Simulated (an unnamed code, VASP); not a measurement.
## Cross-check of GaP between VASP and the unnamed code

One calculation is typed for both programs; each brings its own data sets and cutoff. How far apart do they land?

Method: plane waves, with VASP 6.6.1 beside it; relaxation of cell and atoms at r2SCAN with rVV10, in the unnamed code.

### 1. Starting point

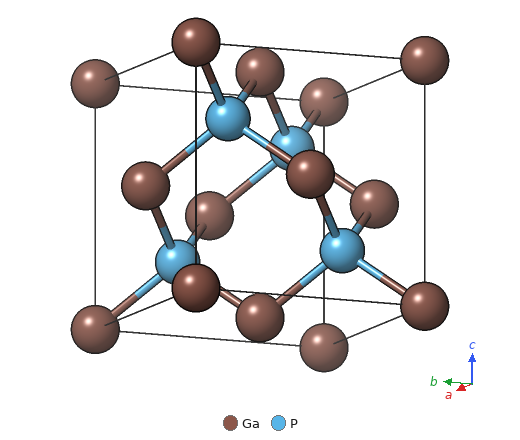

The starting structure, seen from a free direction (gallium brown, phosphorus blue). This picture shows the conventional cell, with its axes. Bonds to atoms that aren't drawn are left out. Some periodic images of atoms are drawn too.

### 2. The unnamed code: relaxation of cell and atoms, r2SCAN with rVV10

The unnamed code runs on its default PAW (the set named soft_2) files.

The relaxed volume is the usual yardstick between codes: its relative difference is about their pressure difference at one cell divided by the bulk modulus.

input.yaml reads:

```yaml
crystal:
  lattice:
    - [0.0, 2.72525, 2.72525]
    - [2.72525, 0.0, 2.72525]
    - [2.72525, 2.72525, 0.0]
  atoms:
    - { symbol: Ga, position: [0.0, 0.0, 0.0] }
    - { symbol: P, position: [0.75, 0.75, 0.75] }
hamiltonian:
  xc: r2scan
  pseudopotentials: { kind: paw }
  dispersion: rvv10
kpoints:
  mp_grid: { grid: [8, 8, 8] }
scf:
  occupations: { method: gaussian, width: 0.03 }
relax:
  f_tol: 0.01
  max_steps: 60
  cell: { stress_tol: 0.05 }
output:
  forces: true
  stress: true
```

Run with:

```
$ dft run input.yaml --threads 4 --pin off --max-ram 9216MiB --backend cpu --events-out ev --progress --plain --runs-dir out
```

Numbers of over 12 decimals in the logs are rounded to 6 here.

Output:

```text
Engine: dft, aarch64-unknown-linux-gnu
Pseudopotentials: kind: paw
Pseudopotential: Ga, paw, valence charge 13, recommended cutoff 500 eV (meta_gga), Ga.paw
Pseudopotential: P, paw, valence charge 5, recommended cutoff 500 eV (meta_gga), P.paw
Functional definition: r2SCAN+rVV10
  parameter k0 = 0.174
  parameter k1 = 0.065
  parameter a1 = 4.9479
  exchange = r2scan_x(k0 = k0, k1 = k1, a1 = a1)
  correlation = r2scan_c + rvv10(11.95, 0.0093)
Crystal: 2 atoms, lattice volume = 40.481 Å³
Basis set: ecut = 500 eV, 965 PW (Γ), exchange–correlation on 128×128×128 points (64 copies of the dense FFT grid, shifted against one another)
Bands: 13, of which v1, the nominal top of the filled ones, is band 9 counted from 1 (8 counted from 0)
Symmetry: 24 space group operations
Space group: F-43m (ITA 216), of the structure as read, at distance tolerance 3.4e-5 Å
k-points: 29 of 512 (time reversal used)
Non-local potential: Ga, projectors of the file, l = 0: 2, l = 1: 2, l = 2: 3, l = 3: 1
Non-local potential: P, projectors of the file, l = 0: 2, l = 1: 2, l = 2: 2
PAW form: soft (Blöchl's): semilocal exchange-correlation on the pseudo side does not see the compensation charge
rVV10 density: all electrons in the spheres
PAW frozen core: Ga, regenerated for the run's functional (the file was generated under x = pbe(κ = 0.804, μ = 0.219515), c = pbe(β = 0.066725))
PAW frozen core: P, regenerated for the run's functional (the file was generated under x = pbe(κ = 0.804, μ = 0.219515), c = pbe(β = 0.066725))
PAW one-centre angular grid: Ga, 590 points (default); XC on 160 Gauss nodes
PAW one-centre angular grid: P, 302 points (default); XC on 160 Gauss nodes
Initial density: superposition of atomic densities (neutral atoms: chi_scale 0, normalization atom), corrected by the library's trained network
Initial wavefunctions: pseudopotential atomic-orbital guess
Functional: x = r2scan, c = r2scan + rvv10(b = 11.95, C = 0.0093); τ floored in thin density (d = 2e-4 eV/Å³)
SCF iter   1: F=—  HF=-4548.790611 eV  |F-HF|=—  |Δ(HF+E_count)|=         —  Δρ=8.63e-3  dr2=2.00e-2  dr2_τ=7.13e-3  ethr=1.77e-3  ⟨swp⟩=6.1  Hψ=2515  notcnv=0
preconditioner: auto → none  [insulator: Δε(μ)=1.772 eV  Ē_g=16.356 eV  σ=0.030 eV  W_gap=1.00  n_scr=14 (ndim 8)  ℏωp=24.8 eV  f_vac=0.011  D(μ)=0.00/eV (n_scr^D=0)  ε∞_Penn≈3.3]
SCF iter   2: F=—  HF=-4548.800350 eV  |F-HF|=—  |Δ(HF+E_count)|=   9.74e-3  Δρ=2.32e-3  dr2=3.21e-3  dr2_τ=1.04e-4  ethr=1.11e-4  ⟨swp⟩=3.0  Hψ=1076  notcnv=0
SCF iter   3: F=—  HF=-4548.798832 eV  |F-HF|=—  |Δ(HF+E_count)|=   1.52e-3  Δρ=1.71e-3  dr2=5.29e-4  dr2_τ=7.88e-6  ethr=1.78e-5  ⟨swp⟩=2.0  Hψ=754  notcnv=0
SCF iter   4: F=—  HF=-4548.799024 eV  |F-HF|=—  |Δ(HF+E_count)|=   1.92e-4  Δρ=1.98e-4  dr2=2.78e-5  dr2_τ=5.90e-7  ethr=2.94e-6  ⟨swp⟩=2.6  Hψ=647  notcnv=0
SCF iter   5: F=—  HF=-4548.799015 eV  |F-HF|=—  |Δ(HF+E_count)|=   8.86e-6  Δρ=6.96e-5  dr2=1.43e-6  dr2_τ=2.09e-8  ethr=1.54e-7  ⟨swp⟩=2.0  Hψ=477  notcnv=0
SCF iter   6: F=-4548.799014 eV  HF=-4548.799014 eV  |F-HF|=5.36e-8  |Δ(HF+E_count)|=   3.51e-7  Δρ=8.17e-6  dr2=2.40e-8  dr2_τ=2.59e-9  ethr=5.56e-10  ⟨swp⟩=4.0  Hψ=1715  notcnv=0
SCF 1 converged in 6 iterations: F = -4548.799014 eV  dr2 = 2.40e-8
  greatest PAW one-centre occupation: 0.993 electrons in one spin orbital (limit 2), on the Ga atom at site 0 (counted from 0), in its partial waves of l = 2
relax step   1: F+E_penalty+E_count = -4548.79901428 eV  Δ(F+E_penalty+E_count) = +0.000e0 eV  max|allowed force component| = 2.591e-16 eV/Å  Δτ_max = 0.0000 Å  P = -0.704 GPa  Ω = 40.481 Å³  (6 SCF iters, dr2 threshold 1.00e-7 eV, accepted)
[...]
relax step   2: F+E_penalty+E_count = -4548.79973871 eV  Δ(F+E_penalty+E_count) = -7.244e-4 eV  max|allowed force component| = 7.112e-17 eV/Å  Δτ_max = 0.0000 Å  P = -0.184 GPa  Ω = 40.244 Å³  energy of the carried Pulay correction = +6.450e-5 eV  (5 SCF iters, dr2 threshold 2.00e-7 eV, accepted)
[...]
relax step   3: F+E_penalty+E_count = -4548.79980910 eV  Δ(F+E_penalty+E_count) = -7.039e-5 eV  max|allowed force component| = 4.279e-17 eV/Å  Δτ_max = 0.0000 Å  P = +0.002 GPa  Ω = 40.160 Å³  energy of the carried Pulay correction = +8.730e-5 eV  (4 SCF iters, dr2 threshold 8.50e-8 eV, accepted)
[...]
relax step   4: F+E_penalty+E_count = -4548.79971179 eV  Δ(F+E_penalty+E_count) = +9.730e-5 eV  max|allowed force component| = 8.211e-17 eV/Å  Δτ_max = 0.0000 Å  P = +0.001 GPa  Ω = 40.160 Å³  stress off target by 8.61e-4 GPa  SCF on the basis re-selected at this cell (its energy is not comparable with the rows above)  (5 SCF iters)
basis re-selected at this cell: Δ(F+E_penalty+E_count) = +9.730e-5 eV, ΔP = -0.002 GPa vs the last step (what re-selecting the basis moved, of the pressure what is left beyond the Pulay correction that the steps carried, after the strain that the cell walked since its last selection, with what the two solves' SCF thresholds leave and, on support functions, any second-order correction that the steps lacked; it is no m [...]
SCF converged after 5 iterations
Free energy (F): -4548.799712 eV
Harris-Foulkes:  -4548.799712 eV  (|F-HF|=2.73e-12)
Internal energy: -4548.799712 eV  (E = F + TS)
E sigma→0 (E₀):  -4548.799712 eV
Fermi energy:    7.911998 eV
--- Per-component energies (eV) ---
  E_band       = -66.186096
  E_kinetic    = 185.597884
  E_local      = -2196.787821  (includes V_loc(G=0)·N_el)
  E_nonlocal   = 460.326453
  E_hartree    = 1018.033461
  E_xc         = -119.390514
  E_vxc        = -124.592573  (∫ρ·V_xc dr)
  E_paw        = -2579.705262  (= ΣΔE_a)
  E_vpaw       = -432.815176  (= ΣTr[D̂ρ^β])
  E_aug_tail   = -0.000013  (compensation charges beyond the density's cutoff)
  E_vtau       = 6.018227  (kinetic-family band-sum trace: ∫τ·v_τ [+ j·A + Jᵃ·Aᵃ] dr)
  E_ewald      = -1316.129987
  E_core_change = -0.743912  (= ΣΔE_core)
  E_smearing   = -0.000000  (= −TS)
  E_closure    = -0.000000  (closes the sum)
  Σ components = -4548.799712   (vs F -4548.799712, Δ=0.00e0)
--- Forces (eV/Å), atoms counted from 1 ---
  atom   1  Ga    -0.00000000    -0.00000000     0.00000000
  atom   2  P      0.00000000     0.00000000    -0.00000000
  max |Σ_I F_I| component: 3.93e-17 eV/Å
--- Stress (GPa, compression-positive) ---
        0.000861      -0.000000      -0.000000
        0.000000       0.000861       0.000000
        0.000000       0.000000       0.000861
  P = ⅓ Tr σ = 0.0009 GPa (0.009 kbar)
--- Relaxed structure (3 steps of the walk, 3 accepted, 1 SCFs on fresh bases) ---
  F+E_penalty+E_count = -4548.79971179 eV   max|allowed force component| = 8.211e-17 eV/Å   (the final SCF, on the basis selected at the relaxed cell)
  cell:  # Å, volume = 40.1601 Å³
    - [0, 2.718034, 2.718034]
    - [2.718034, 0, 2.718034]
    - [2.718034, 2.718034, 0]
  atoms:
    - { symbol: Ga, position: [0, 0, 0] }
    - { symbol: P, position: [0.750000, 0.750000, 0.750000] }
```

Elapsed: 5.8 s, on 4 threads of Arm Neoverse V2, shared host; peak memory 0.49 GiB.

(Continued in part 2 of 2.)

[Lines on the potential files, build, host, timing and source positions are cut from VASP's logs without a mark.]

[Logs are printed without paths, hosts, clocks, repeated set-up lines and the standing remarks that a program may print on its own settings, such as how far it seeks lower states.]

[Hosts, paths, dates, database ids (printed as entryN), source tags and the programs' standing remarks are cut or masked in the printed files.]
